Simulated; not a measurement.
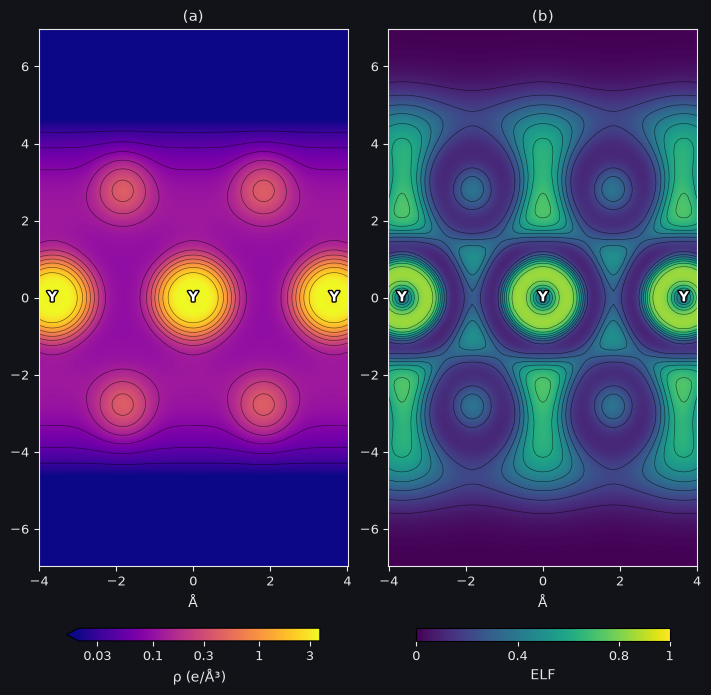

Figure 1: Y (slab). (a) valence pseudo-density; (b) electron localisation function on the (100) plane of the calculation cell, a cut from vacuum to vacuum.

Computed without spin polarisation.

All numbers below come from an electronic-structure code, DFT PBE, scalar-relativistic, plane waves, PAW.

Core electrons are frozen (PAW), and the valence fields are smoothed inside the atomic spheres.

```cif
data_structure
_symmetry_space_group_name_H-M 'P 1'
_symmetry_Int_Tables_number 1
_cell_length_a 3.6571
_cell_length_b 3.6571
_cell_length_c 20.6741
_cell_angle_alpha 90.000
_cell_angle_beta 90.000
_cell_angle_gamma 120.000
_cell_volume 239.46
loop_
_atom_site_label
_atom_site_type_symbol
_atom_site_fract_x
_atom_site_fract_y
_atom_site_fract_z
_atom_site_occupancy
Y1 Y 0.33333 0.66667 0.36618 1
Y2 Y 0.66667 0.33333 0.50000 1
Y3 Y 0.33333 0.66667 0.63382 1
```

Question: Describe what can be read from this map.

Answer: The plane passes through Y nuclei.
Y–Y (3.66 Å): the density is about 0.1 e/Å³ at the midpoint; the ELF is about 0.30 at the midpoint; no shared electron pair shows on this line.
The density dies away to nearly zero in the vacuum.
The features right at Y lie inside the PAW spheres, where the map follows smoothed inner orbitals and isn't to be read closely.

Run time: the PBE relaxation behind this (3 atoms in its input) took 25 s of wall time on one thread of Arm Neoverse V1, with a peak memory of 0.41 GiB. The command was `dft run input.yaml --threads 1 --pin off --max-ram 2560MiB --backend cpu --events-out ev --progress --plain --runs-dir out`. The host was shared, so the time is rough. The program was a development build.
